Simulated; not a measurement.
# Run report: PbSe, single-point calculation

- system: PbSe (Fm-3m, 2 atoms in the cell)
- method: DFT, r2SCAN, plane waves, PAW, no spin polarisation

The structure derives from an entry of the Crystallography Open Database. Some settings of this run were made unusual or wrong on purpose. The geometry comes from this level: r2scan-rvv10. Figures and captions count atoms from 1; the log counts them from 0 in places.

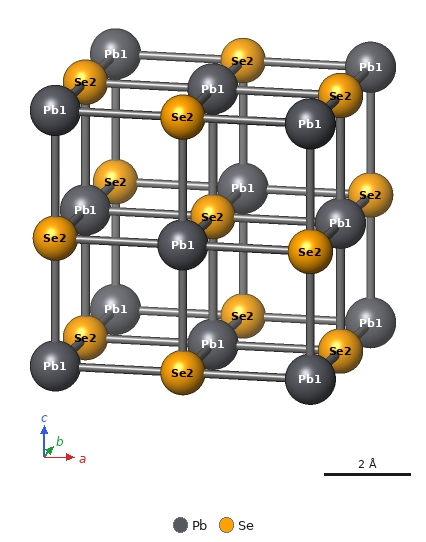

Figure 1. The structure as given in the input (ball-and-stick view of the cell 4 times as large as that of the calculation, set on its symmetry axes, seen slightly off an axis; atoms are numbered from 1 in the order of the input). An atom can appear more than once, as a periodic image.

Input
```yaml
crystal:
  lattice:
    - [0.0, 3.0696893648, 3.0696893648]
    - [3.0696893648, 0.0, 3.0696893648]
    - [3.0696893648, 3.0696893648, 0.0]
  atoms:
    - { symbol: Pb, position: [0.0, 0.0, 0.0] }
    - { symbol: Se, position: [0.5, 0.5, 0.5] }
kpoints:
  mp_grid: { grid: [6, 6, 6] }
hamiltonian:
  xc: r2scan
scf:
  occupations: { method: fixed }
output:
  optics:
    e_range: [2, 15]
    de: 40
    sigma: 0.25
    scissors: 1.5
    scheme: fermi_dirac
    bands: scf
```

Launch command:
```bash
dft run input.yaml --threads 4 --pin off --max-ram 3686MiB --backend cpu --events-out ev --progress --plain --runs-dir out
```

The program's output
```
Engine: dft, aarch64-unknown-linux-gnu
Pseudopotentials: kind: paw
Pseudopotential: Pb, paw, valence charge 14, recommended cutoff 500 eV (meta_gga), Pb.paw
Pseudopotential: Se, paw, valence charge 16, recommended cutoff 500 eV (meta_gga), Se.paw
Functional definition: r2SCAN
  parameter k0 = 0.174
  parameter k1 = 0.065
  parameter a1 = 4.9479
  exchange = r2scan_x(k0 = k0, k1 = k1, a1 = a1)
  correlation = r2scan_c
Crystal: 2 atoms, lattice volume = 57.851 Å³
Basis set: ecut = 500 eV, 1459 PW (Γ), exchange–correlation on 128×128×128 points (64 copies of the dense FFT grid, shifted against one another)
Bands: 19, of which v1, the nominal top of the filled ones, is band 15 counted from 1 (14 counted from 0)
Symmetry: 48 space group operations
Space group: Fm-3m (ITA 225), of the structure as read, at distance tolerance 3.9e-5 Å
k-points: 16 of 216
Non-local potential: Pb, projectors of the file, l = 0: 2, l = 1: 2, l = 2: 2, l = 3: 2
Non-local potential: Se, projectors of the file, l = 0: 2, l = 1: 2, l = 2: 3, l = 3: 1
PAW form: soft (Blöchl's): semilocal exchange-correlation on the pseudo side does not see the compensation charge
PAW frozen core: Pb, regenerated for the run's functional (the file was generated under x = pbe(κ = 0.804, μ = 0.2195149727645171), c = pbe(β = 0.06672455060314922))
PAW frozen core: Se, regenerated for the run's functional (the file was generated under x = pbe(κ = 0.804, μ = 0.2195149727645171), c = pbe(β = 0.06672455060314922))
PAW one-centre angular grid: Pb, 590 points (default); XC on 160 Gauss nodes
PAW one-centre angular grid: Se, 590 points (default); XC on 160 Gauss nodes
Initial density: superposition of atomic densities (neutral atoms: chi_scale 0, normalization atom), corrected by the library's trained network
Initial wavefunctions: pseudopotential atomic-orbital guess
Functional: x = r2scan, c = r2scan; τ floored in thin density (d = 2e-4 eV/Å³)
SCF iter   1: F=—  HF=-17400.332664 eV  |F-HF|=—  |Δ(HF+E_count)|=         —  Δρ=6.19e-3  dr2=2.50e-2  dr2_τ=3.63e-3  ethr=1.77e-3  ⟨swp⟩=5.0  Hψ=1247  notcnv=0  defer=24
preconditioner: auto → none  [insulator: Δε(μ)=0.627 eV  Ē_g=16.111 eV  n_scr=14 (ndim 8)  ℏωp=21.8 eV  f_vac=0.021  ε∞_Penn≈2.8]
SCF iter   2: F=—  HF=-17400.331594 eV  |F-HF|=—  |Δ(HF+E_count)|=   1.07e-3  Δρ=1.70e-3  dr2=1.12e-3  dr2_τ=2.90e-4  ethr=8.32e-5  ⟨swp⟩=2.1  Hψ=632  notcnv=0  defer=26
SCF iter   3: F=—  HF=-17400.331730 eV  |F-HF|=—  |Δ(HF+E_count)|=   1.36e-4  Δρ=6.88e-4  dr2=2.91e-4  dr2_τ=9.72e-6  ethr=3.74e-6  ⟨swp⟩=2.0  Hψ=582  notcnv=0  defer=26
SCF iter   4: F=—  HF=-17400.331756 eV  |F-HF|=—  |Δ(HF+E_count)|=   2.59e-5  Δρ=2.61e-4  dr2=2.52e-5  dr2_τ=1.79e-6  ethr=9.68e-7  ⟨swp⟩=2.0  Hψ=413  notcnv=0  defer=26
SCF iter   5: F=—  HF=-17400.331762 eV  |F-HF|=—  |Δ(HF+E_count)|=   6.17e-6  Δρ=4.63e-5  dr2=5.85e-7  dr2_τ=1.77e-8  ethr=8.39e-8  ⟨swp⟩=3.0  Hψ=477  notcnv=0  defer=2
SCF iter   6: F=—  HF=-17400.331766 eV  |F-HF|=—  |Δ(HF+E_count)|=   4.01e-6  Δρ=1.49e-5  dr2=5.88e-8  dr2_τ=2.24e-9  ethr=1.95e-9  ⟨swp⟩=3.0  Hψ=551  notcnv=0  defer=1
SCF iter   7: F=—  HF=-17400.331766 eV  |F-HF|=—  |Δ(HF+E_count)|=   4.62e-8  Δρ=6.88e-7  dr2=1.94e-10  dr2_τ=8.12e-12  ethr=1.96e-10  ⟨swp⟩=2.0  Hψ=393  notcnv=0  defer=1
SCF iter   8: F=—  HF=-17400.331766 eV  |F-HF|=—  |Δ(HF+E_count)|=  3.27e-11  Δρ=1.58e-7  dr2=6.20e-12  dr2_τ=4.53e-13  ethr=1.00e-12  ⟨swp⟩=5.7  Hψ=1267  notcnv=0
SCF iter   9: F=-17400.331766 eV  HF=-17400.331766 eV  |F-HF|=1.09e-11  |Δ(HF+E_count)|=  7.28e-12  Δρ=1.82e-8  dr2=9.41e-14  dr2_τ=2.93e-15  ethr=1.00e-12  ⟨swp⟩=2.0  Hψ=608  notcnv=0
SCF 1 converged in 9 iterations: F = -17400.331766 eV  dr2 = 9.41e-14
  greatest PAW one-centre occupation: 1.000 electrons in one spin orbital (limit 2), on the Se atom at site 1 (counted from 0), in its partial waves of l = 2
Optics k sum: 0 of 16 k-points
Optics k sum: 1 of 16 k-points
Optics k sum: 2 of 16 k-points
Optics k sum: 3 of 16 k-points
Optics k sum: 4 of 16 k-points
Optics k sum: 5 of 16 k-points
Optics k sum: 6 of 16 k-points
Optics k sum: 7 of 16 k-points
Optics k sum: 8 of 16 k-points
Optics k sum: 9 of 16 k-points
Optics k sum: 10 of 16 k-points
Optics k sum: 11 of 16 k-points
Optics k sum: 12 of 16 k-points
Optics k sum: 13 of 16 k-points
Optics k sum: 14 of 16 k-points
Optics k sum: 15 of 16 k-points
Optics k sum: 16 of 16 k-points
Optics k sum: 0 of 16 k-points
Optics k sum: 1 of 16 k-points
Optics k sum: 2 of 16 k-points
Optics k sum: 3 of 16 k-points
Optics k sum: 4 of 16 k-points
Optics k sum: 5 of 16 k-points
Optics k sum: 6 of 16 k-points
Optics k sum: 7 of 16 k-points
Optics k sum: 8 of 16 k-points
Optics k sum: 9 of 16 k-points
Optics k sum: 10 of 16 k-points
Optics k sum: 11 of 16 k-points
Optics k sum: 12 of 16 k-points
Optics k sum: 13 of 16 k-points
Optics k sum: 14 of 16 k-points
Optics k sum: 15 of 16 k-points
Optics k sum: 16 of 16 k-points
Optics k sum: 0 of 16 k-points
Optics k sum: 1 of 16 k-points
Optics k sum: 2 of 16 k-points
Optics k sum: 3 of 16 k-points
Optics k sum: 4 of 16 k-points
Optics k sum: 5 of 16 k-points
Optics k sum: 6 of 16 k-points
Optics k sum: 7 of 16 k-points
Optics k sum: 8 of 16 k-points
Optics k sum: 9 of 16 k-points
Optics k sum: 10 of 16 k-points
Optics k sum: 11 of 16 k-points
Optics k sum: 12 of 16 k-points
Optics k sum: 13 of 16 k-points
Optics k sum: 14 of 16 k-points
Optics k sum: 15 of 16 k-points
Optics k sum: 16 of 16 k-points
NSCF: frozen V_eff on 1 k-points
NSCF: frozen V_eff on 1 k-points
SCF converged after 9 iterations
Free energy (F): -17400.331766 eV
Harris-Foulkes:  -17400.331766 eV  (|F-HF|=1.09e-11)
Internal energy: -17400.331766 eV  (E = F + TS)
E sigma→0 (E₀):  -17400.331766 eV
Fermi energy:    8.735939 eV
--- Per-component energies (eV) ---
  E_band       = -449.909908
  E_kinetic    = 405.709164
  E_local      = -3545.272097  (includes V_loc(G=0)·N_el)
  E_nonlocal   = -244.739310
  E_hartree    = 1651.235399
  E_xc         = -307.495342
  E_vxc        = -251.712909  (∫ρ·V_xc dr)
  E_paw        = -12356.131499  (= ΣΔE_a)
  E_vpaw       = -132.030513  (= ΣTr[D̂ρ^β])
  E_aug_tail   = -0.000179  (compensation charges beyond the density's cutoff)
  E_vtau       = 15.665123  (kinetic-family band-sum trace: ∫τ·v_τ [+ j·A + Jᵃ·Aᵃ] dr)
  E_ewald      = -3002.838634
  E_core_change = -0.799268  (= ΣΔE_core)
  E_smearing   = -0.000000  (= −TS)
  E_closure    = 0.000000  (closes the sum)
  Σ components = -17400.331766   (vs F -17400.331766, Δ=0.00e0)
--- Band table (eV; the first three rows and the last of 16) ---
  k-point 0: bands = ["-39.2609", "-39.2609", "-39.2574", "-39.2574", "-39.2574", "-8.7658", "-8.7658", "-8.7658", "-8.7576", "-8.7576", "-5.3369", "2.3852", "6.7415", "6.7415", "6.7415", "13.7538", "13.7538", "13.7538", "15.7113"]
  k-point 1: bands = ["-39.2609", "-39.2609", "-39.2574", "-39.2574", "-39.2574", "-8.7663", "-8.7663", "-8.7648", "-8.7556", "-8.7556", "-5.1256", "1.6689", "6.8178", "6.8178", "7.2565", "12.1668", "12.6773", "12.6773", "15.4888"]
  k-point 2: bands = ["-39.2609", "-39.2609", "-39.2573", "-39.2573", "-39.2573", "-8.7783", "-8.7783", "-8.7634", "-8.7406", "-8.7406", "-4.6040", "0.3883", "7.0184", "7.0184", "8.1000", "10.3383", "11.2622", "11.2622", "16.2775"]
  k-point 15: bands = ["-39.2609", "-39.2608", "-39.2574", "-39.2573", "-39.2572", "-8.8642", "-8.7685", "-8.7531", "-8.7386", "-8.7230", "-3.8530", "0.6914", "4.0112", "4.8613", "7.0404", "11.9689", "13.4557", "14.5886", "15.6893"]
```

What the run reported

| quantity | value |
| --- | --- |
| outcome | converged |
| space group (tolerance 0.01 Å) | Fm-3m (225) |
| electrons treated | 30 |
| free energy | −17400.3318 eV |
| Fermi energy | 8.736 eV |
| gap on the k-point mesh | 0.60 eV |
| hardware | 4 threads of Arm Neoverse N1, 24 GiB of memory available, shared host |
| wall time | 13 s (CPU time 48 s) |
| peak memory | 0.57 GiB |

Some settings of this run were drawn to be unusual or wrong. It converged; results that depend on the unusual settings are not reference values.
